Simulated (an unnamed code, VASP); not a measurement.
# Cross-check of CaHf2 between VASP and the unnamed code, part 2 of 2

Aim: how closely do two programs agree when they are given the same cell, functional and k mesh? The cell is invented: As first built, before any earlier steps moved the atoms (in the runner's words): it takes the CaSi2 structure with some of its atoms replaced by other elements, volume scaled by an estimate. It may not be a known or stable phase. The cell is taken from a series of VASP runs on this material, whose earlier steps may have relaxed, scaled or displaced it; both programs get it as it stands. Valence electrons are named where the data sets of a main pair hold unlike numbers.

VASP 6.6.1 and the unnamed code.

So far. Step 2 (VASP: band structure, PBE): The run ends at a pressure of -0.01 GPa.

### Step 5. The unnamed code: single point, PBE

Level of this step: the unnamed code beside VASP: Kohn-Sham DFT, plane waves, PBE (unnamed code).

With cell and atoms fixed, the geometry can't cause a difference; cores, projectors, grids and the points listed under the comparison can.

The cell is taken from a series of VASP runs on this material, whose earlier steps may have relaxed, scaled or displaced it; both programs get it as it stands.

The input, input.yaml:

```yaml
crystal:
  lattice:
    - [5.2131286328, -2.105e-07, 0.0]
    - [-2.6065651688, 4.5147013679, 0.0]
    - [0.0, 0.0, 3.2775320155]
  atoms:
    - { symbol: Hf, position: [0.33333333, 0.66666667, 0.5] }
    - { symbol: Hf, position: [0.66666667, 0.33333333, 0.5] }
    - { symbol: Ca, position: [0.0, 0.0, 0.0] }
hamiltonian:
  xc: pbe
  pseudopotentials: { kind: paw }
kpoints:
  mp_grid: { grid: [9, 9, 12] }
scf:
  occupations: { method: tetrahedron }
output:
  forces: true
  stress: true
```

On the command line:

```
dft run input.yaml --threads 2 --pin off --max-ram 4608MiB --backend cpu --events-out ev --progress --plain --runs-dir out
```

Numbers of over 12 decimals in the logs are rounded to 6 here.

The log of the run:

```text
Warning: output.forces, output.stress, relax.cell or npt_langevin: where a Kohn–Sham band that disperses or a degenerate level is filled in part under the method tetrahedron, the forces or the stress that this run publishes need not agree with its energy (scf.occupations.method in the input reference, under Limitations); prefer a smearing scheme for the forces or the stress
[...]
k-point 0: bands = [... 27 lower, 12.8061, 13.5674, 13.8192, 13.8192, 14.1039, 14.1039, 16.6233, 16.6233, ... 3 higher]
  k-point 1: bands = [... 27 lower, 12.9081, 13.7965, 13.8080, 13.8080, 14.0167, 14.0167, 16.2122, 16.2122, ... 3 higher]
  k-point 2: bands = [... 27 lower, 13.1667, 13.7557, 13.7557, 13.7772, 13.7772, 14.4727, 15.8507, 15.8507, ... 3 higher]
  k-point 83: bands = [... 27 lower, 12.8751, 12.8751, 13.2652, 13.2652, 13.3558, 15.4172, 15.4172, 16.6005, ... 3 higher]
[key lines of the parts left out:]
SCF converged after 7 iterations
Free energy (F): -33257.994998 eV
Fermi energy:    13.972463 eV
P = ⅓ Tr σ = 0.1201 GPa (1.201 kbar)
```

The job ended after 13 s (2 threads of Arm Neoverse N1, shared host; peak memory 0.45 GiB).

The run ends at a pressure of 0.12 GPa.

### Step 6. VASP: single point, PBE

The same cell, functional, mesh and smearing now go to VASP, with its own data sets.

The input, INCAR:

```
SYSTEM = CaHf2
PREC = Accurate
ENCUT = 400
EDIFF = 1E-06
NELM = 100
ISMEAR = -5
SIGMA = 0.2
LREAL = .FALSE.
ALGO = Normal
GGA = PE
NBANDS = 28
LORBIT = 11
LWAVE = .FALSE.
LCHARG = .FALSE.
NEDOS = 2001
```

The input, POSCAR:

```
CaHf2
1.0
    5.2131286328     -0.0000002105      0.0000000000
   -2.6065651688      4.5147013679      0.0000000000
    0.0000000000      0.0000000000      3.2775320155
Hf Ca
2 1
Direct
    0.3333333300      0.6666666700      0.5000000000
    0.6666666700      0.3333333300      0.5000000000
    0.0000000000      0.0000000000      0.0000000000
```

The input, KPOINTS:

```
Automatic mesh
0
Gamma
9 9 12
0 0 0
```

The projector-augmented-wave data sets are Hf_pv and Ca_sv (PBE family, release 64).

On the command line:

```
mpirun -np 1 vasp_std
```

The log of the run:

```text
[... set-up lines as in an earlier step ...]
 entering main loop
       N       E                     dE             d eps       ncg     rms          rms(c)
DAV:   1     0.148637761033E+03    0.14864E+03   -0.13294E+04  4704   0.844E+02
DAV:   2    -0.149679080930E+02   -0.16361E+03   -0.15670E+03  5468   0.255E+02
DAV:   3    -0.214782874709E+02   -0.65104E+01   -0.63057E+01  7156   0.392E+01
DAV:   4    -0.217101729367E+02   -0.23189E+00   -0.23091E+00  6484   0.553E+00
[...]
DAV:  12    -0.201625473202E+02   -0.12550E-04   -0.10729E-05  7312   0.165E-02    0.274E-02
DAV:  13    -0.201625438403E+02    0.34800E-05   -0.70940E-07  4260   0.470E-03    0.655E-03
DAV:  14    -0.201625434004E+02    0.43982E-06   -0.19239E-07  2804   0.249E-03
   1 F= -.20162543E+02 E0= -.20162543E+02  d E =0.000000E+00
 -----------------------------------------------------------------------------
|                                                                             |
|           W    W    AA    RRRRR   N    N  II  N    N   GGGG   !!!           |
|           W    W   A  A   R    R  NN   N  II  NN   N  G    G  !!!           |
|           W    W  A    A  R    R  N N  N  II  N N  N  G       !!!           |
|           W WW W  AAAAAA  RRRRR   N  N N  II  N  N N  G  GGG   !            |
|           WW  WW  A    A  R   R   N   NN  II  N   NN  G    G                |
|           W    W  A    A  R    R  N    N  II  N    N   GGGG   !!!           |
|                                                                             |
|     Tetrahedron method does not include variations of the Fermi             |
|     occupations, so forces and stress will be inaccurate. We suggest        |
|     using a different smearing scheme ISMEAR = 1 or 2 for metals in         |
|     relaxations.                                                            |
|                                                                             |
 -----------------------------------------------------------------------------
```

Parts of OUTCAR (step 6):

```text
  Total        0.0949699      0.0949698     -0.1827088     -0.0000000     -0.0000000      0.0000000
  in kB        1.9725226      1.9725221     -3.7948584     -0.0000005     -0.0000000      0.0000000
  external PRESSURE =       0.0500621 kB  Pullay stress =       0.0000000 kB

 POSITION                                       TOTAL-FORCE (eV/Angst)
 -----------------------------------------------------------------------------------
     -0.00000      3.00980      1.63877         0.000000      0.000000      0.000000
      2.60656      1.50490      1.63877         0.000000     -0.000000      0.000000
      0.00000      0.00000      0.00000        -0.000000      0.000000      0.000000
 -----------------------------------------------------------------------------------
    total drift:                               -0.000000      0.000000      0.000000

  FREE ENERGIE OF THE ION-ELECTRON SYSTEM (eV)
  ---------------------------------------------------
  free  energy   TOTEN  =       -20.1625434004 eV

  energy  without entropy=      -20.1625434004  energy(sigma->0) =      -20.16254340

[... 1 part as in an earlier step ...]

[... 2 further parts left out ...]
[key lines of the parts left out:]
E-fermi :   3.6494
```

The DOS at the Fermi level is high for the number of transition-metal atoms. It is one value on this mesh and may be a narrow spike; if it stands, a magnetic instability is possible, which a run without spin can't show. With tetrahedra the forces and stress of a metal are not exact derivatives of the energy.

### Step 7. Differences

What differs besides the data sets and the points named for the pairs above, as far as they apply: the data sets hold 62 valence electrons in the unnamed code (on its default PAW (the set named soft_2) files) and 30 in VASP. Total energies have different zeros and are not compared.

Both answers:

```csv
quantity,unnamed code,VASP,difference
pressure (GPa),0.12,0.01,+0.12
```

### Step 8. VASP: band structure, PBE, spin-orbit coupling

A single point gives forces, pressure and levels at one fixed geometry, so differences don't come from the geometry; what else differs is listed under the comparison.

The input, INCAR:

```
SYSTEM = CaHf2
PREC = Accurate
ENCUT = 400
EDIFF = 1E-06
NELM = 100
ISMEAR = 1
SIGMA = 0.2
LREAL = .FALSE.
ALGO = Normal
GGA = PE
LNONCOLLINEAR = .TRUE.
MAGMOM = 0 0 0 0 0 0 0 0 0
NBANDS = 42
GGA_COMPAT = .FALSE.
LASPH = .TRUE.
LSORBIT = .TRUE.
LMAXMIX = 4
LORBIT = 11
LWAVE = .FALSE.
LCHARG = .FALSE.
```

POSCAR is that of step 6.

The input, KPOINTS:

```
Automatic mesh
0
Gamma
5 5 7
0 0 0
```

The input, KPOINTS_OPT:

```
Line mode
16
Line-mode
Reciprocal
  0.00000000   0.00000000   0.00000000 GAMMA
  0.50000000   0.00000000   0.00000000 M

  0.50000000   0.00000000   0.00000000 M
  0.33333333   0.33333333   0.00000000 K

  0.33333333   0.33333333   0.00000000 K
  0.00000000   0.00000000   0.00000000 GAMMA

  0.00000000   0.00000000   0.00000000 GAMMA
  0.00000000   0.00000000   0.50000000 A

  0.00000000   0.00000000   0.50000000 A
  0.50000000   0.00000000   0.50000000 L

  0.50000000   0.00000000   0.50000000 L
  0.33333333   0.33333333   0.50000000 H

  0.33333333   0.33333333   0.50000000 H
  0.00000000   0.00000000   0.50000000 A

  0.50000000   0.00000000   0.50000000 L
  0.50000000   0.00000000   0.00000000 M

  0.33333333   0.33333333   0.00000000 K
  0.33333333   0.33333333   0.50000000 H
```

On the command line:

```
mpirun -np 1 vasp_ncl
```

The log of the run:

```text
[... set-up lines as in an earlier step ...]
 entering main loop
       N       E                     dE             d eps       ncg     rms          rms(c)
DAV:   1     0.169446881327E+03    0.16945E+03   -0.13833E+04  1680   0.113E+03
DAV:   2    -0.117014710698E+02   -0.18115E+03   -0.17533E+03  1888   0.340E+02
DAV:   3    -0.223644276541E+02   -0.10663E+02   -0.10178E+02  2622   0.584E+01
DAV:   4    -0.230748346316E+02   -0.71041E+00   -0.70441E+00  2550   0.110E+01
[...]
DAV:  13    -0.215652050969E+02    0.51182E-05   -0.21388E-05  2598   0.290E-02    0.171E-02
DAV:  14    -0.215652063176E+02   -0.12207E-05   -0.19986E-06  1744   0.800E-03    0.688E-03
DAV:  15    -0.215652063540E+02   -0.36380E-07   -0.11655E-07  1078   0.269E-03
   1 F= -.21565206E+02 E0= -.21566209E+02  d E =0.300741E-02  mag=    -0.0000    -0.0000    -0.0000
 Start KPOINTS_OPT (optional k-point list driver)
k-point batch [1-20\144]
       N       E                     dE             ncg
DAV:   1    -0.563902421134E+04   -0.10238E+05     1680
DAV:   2    -0.939027835547E+04   -0.37513E+04     1872
DAV:   3    -0.962261974850E+04   -0.23234E+03     2616
DAV:   4    -0.963898492644E+04   -0.16365E+02     2624
DAV:   5    -0.963952739767E+04   -0.54247E+00     2384
DAV:   6    -0.963954227364E+04   -0.14876E-01     2518
DAV:   7    -0.963954276387E+04   -0.49023E-03     2440
DAV:   8    -0.963954278256E+04   -0.18689E-04     2242
DAV:   9    -0.963954278339E+04   -0.82500E-06     1752
[...]
k-point batch [141-144\144]
       N       E                     dE             ncg
DAV:   1     0.842706640888E+04   -0.49751E+04      336
DAV:   2     0.773334890103E+04   -0.69372E+03      374
DAV:   3     0.769217179407E+04   -0.41177E+02      552
DAV:   4     0.769017230201E+04   -0.19995E+01      484
DAV:   5     0.769007070452E+04   -0.10160E+00      480
DAV:   6     0.769006563806E+04   -0.50665E-02      520
DAV:   7     0.769006556955E+04   -0.68505E-04      472
DAV:   8     0.769006556752E+04   -0.20290E-05      448
DAV:   9     0.769006556745E+04   -0.67272E-07      294
```

Parts of OUTCAR (step 8):

```text
  Total       -0.1157613     -0.1157613      0.0320383      0.0000000     -0.0000000     -0.0000000
  in kB       -2.4043608     -2.4043602      0.6654360      0.0000006     -0.0000000     -0.0000000
  external PRESSURE =      -1.3810950 kB  Pullay stress =       0.0000000 kB

 POSITION                                       TOTAL-FORCE (eV/Angst)
 -----------------------------------------------------------------------------------
     -0.00000      3.00980      1.63877        -0.000000     -0.000000      0.000000
      2.60656      1.50490      1.63877         0.000000      0.000000      0.000000
      0.00000      0.00000      0.00000         0.000000      0.000000      0.000000
 -----------------------------------------------------------------------------------
    total drift:                               -0.000000      0.000000      0.000000

  FREE ENERGIE OF THE ION-ELECTRON SYSTEM (eV)
  ---------------------------------------------------
  free  energy   TOTEN  =       -21.5652063540 eV

  energy  without entropy=      -21.5682137654  energy(sigma->0) =      -21.56620882

 magnetization (x)
# of ion       s       p       d       tot
------------------------------------------
    1        0.000   0.000   0.000   0.000
    2       -0.000   0.000  -0.000  -0.000
    3        0.000   0.000   0.000   0.000
--------------------------------------------------
tot         -0.000   0.000  -0.000   0.000

 magnetization (y)
# of ion       s       p       d       tot
------------------------------------------
    1       -0.000  -0.000   0.000  -0.000
    2       -0.000  -0.000   0.000  -0.000
    3        0.000  -0.000   0.000   0.000
--------------------------------------------------
tot         -0.000  -0.000   0.000  -0.000

 magnetization (z)
# of ion       s       p       d       tot
------------------------------------------
    1        0.000   0.000   0.000   0.000
    2        0.000   0.000   0.000   0.000
    3        0.000   0.000   0.000   0.000
--------------------------------------------------
tot          0.000   0.000   0.000   0.000

[... 1 part as in an earlier step ...]

[... 2 further parts left out ...]
[key lines of the parts left out:]
E-fermi :   3.6485
```

The run ends at a pressure of -0.14 GPa.

### Step 9. The unnamed code: band structure, PBE, spin-orbit coupling

The same cell, functional, mesh and smearing now go to the unnamed code, which takes its cutoff from its data sets.

The cell is taken from a series of VASP runs on this material, whose earlier steps may have relaxed, scaled or displaced it; both programs get it as it stands.

The input, input.yaml:

```yaml
crystal:
  lattice:
    - [5.2131286328, -2.105e-07, 0.0]
    - [-2.6065651688, 4.5147013679, 0.0]
    - [0.0, 0.0, 3.2775320155]
  atoms:
    - { symbol: Hf, position: [0.33333333, 0.66666667, 0.5] }
    - { symbol: Hf, position: [0.66666667, 0.33333333, 0.5] }
    - { symbol: Ca, position: [0.0, 0.0, 0.0] }
hamiltonian:
  xc: pbe
  pseudopotentials: { kind: paw_fr }
magnetization:
  noncollinear: true
  spin_orbit: true
kpoints:
  mp_grid: { grid: [5, 5, 7] }
  band_path:
    path:
      - [0.0, 0.0, 0.0]
      - [0.13333, 0.0, 0.0]
      - [0.3, 0.0, 0.0]
      - [0.46667, 0.0, 0.0]
      - [0.46667, 0.06667, 0.0]
      - [0.41111, 0.17778, 0.0]
      - [0.35556, 0.28889, 0.0]
      - [0.28889, 0.28889, 0.0]
      - [0.17778, 0.17778, 0.0]
      - [0.06667, 0.06667, 0.0]
      - [0.0, 0.0, 0.03333]
      - [0.0, 0.0, 0.2]
      - [0.0, 0.0, 0.36667]
      - [0.0, 0.0, 0.5]
      - [0.16667, 0.0, 0.5]
      - [0.3, 0.0, 0.5]
      - [0.46667, 0.0, 0.5]
      - [0.46667, 0.06667, 0.5]
      - [0.41111, 0.17778, 0.5]
      - [0.35556, 0.28889, 0.5]
      - [0.28889, 0.28889, 0.5]
      - [0.17778, 0.17778, 0.5]
      - [0.06667, 0.06667, 0.5]
      - [0.5, 0.0, 0.46667]
      - [0.5, 0.0, 0.3]
      - [0.5, 0.0, 0.13333]
      - [0.33333, 0.33333, 0.0]
      - [0.33333, 0.33333, 0.16667]
      - [0.33333, 0.33333, 0.33333]
      - [0.33333, 0.33333, 0.5]
    npoints: 1
scf:
  occupations: { method: methfessel_paxton, width: 0.2 }
  n_extra_bands: 14
output:
  forces: true
  stress: true
  eigenvalues: true
```

On the command line:

```
dft run input.yaml --threads 2 --pin off --max-ram 4608MiB --backend cpu --events-out ev --progress --plain --runs-dir out
```

The log of the run:

```text
[...]
non-collinear run that drives no moment, with spin-orbit: no starting moment large enough to seed its density (crystal.atoms[].spin), no starting occupations that ask for one, no magnetisation constraint and no magnetic field, so the semilocal B_xc is pinned to zero
Crystal: 3 atoms, lattice volume = 77.139 Å³
[...]
k-point 1: bands = [... 58 lower, 13.7767, 13.7767, 13.7874, 13.7874, 14.0082, 14.0082, 14.2103, 14.2103, ... 10 higher]
  k-point 2: bands = [... 58 lower, 13.4045, 13.4045, 13.7423, 13.7423, 13.7762, 13.7762, 15.5764, 15.5764, ... 10 higher]
  k-point 19: bands = [... 58 lower, 13.3085, 13.3085, 13.5633, 13.5633, 13.8179, 13.8179, 14.6772, 14.6772, ... 10 higher]
[key lines of the parts left out:]
SCF converged after 10 iterations
Magnetization: |M| = 0.0000 μB,  M = (+0.0000, +0.0000, +0.0000) μB
Free energy (F): -33295.291248 eV
Fermi energy:    13.970056 eV
P = ⅓ Tr σ = 0.0757 GPa (0.757 kbar)
```

Run time: 51 s. Hardware: 2 threads; peak memory 0.64 GiB; 99 s of CPU time.

### Step 10. Differences

What differs besides the data sets and the points named for the pairs above, as far as they apply: spin-orbit coupling enters by fully relativistic files in the unnamed code and inside the spheres in VASP; the data sets hold 62 valence electrons in the unnamed code (on its fully relativistic PAW (standard-fr) files) and 30 in VASP. Total energies have different zeros and are not compared.

Compared:

```
      quantity  unnamed  VASP  difference
pressure (GPa)    0.08  -0.14       +0.21
```

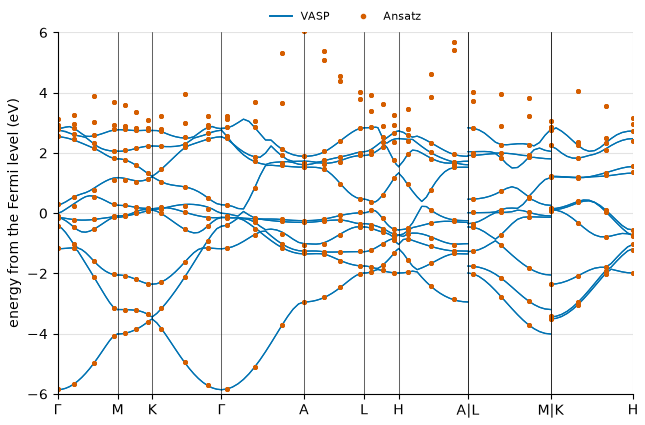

Bands from VASP (lines) and levels from the unnamed code (dots). Dots without a line are higher empty bands that the VASP plot leaves out.

Levels from 3 eV below to 2 eV above the Fermi level differ by 19 meV r.m.s. and 85 meV at most; each VASP level is matched to the nearest of the unnamed code, which flatters the figure a little.

### Step 11. What came out

```
r.m.s. difference of levels near the Fermi level (band structure, PBE)                      : 3.8 meV
difference in pressure (single point, PBE)                                                  : 0.12 GPa
r.m.s. difference of levels near the Fermi level (band structure, PBE, spin-orbit coupling) : 19 meV
```

In words: The r.m.s. difference of levels near the Fermi level is 19 meV (band structure, PBE, spin-orbit coupling), within the 80 meV picked in this series as the mark of a large difference. The data sets hold unlike numbers of valence electrons (62 in the unnamed code and 30 in VASP), so part of the differences comes from the potentials. How closely two codes agree says nothing of how well the functional describes the real material.

[Lines on the potential files, build, host, timing and source positions are cut from VASP's logs without a mark.]

[Logs are printed without paths, hosts, clocks, repeated set-up lines and the standing remarks that a program may print on its own settings, such as how far it seeks lower states.]

[Hosts, paths, dates, database ids (printed as entryN), source tags and the programs' standing remarks are cut or masked in the printed files.]
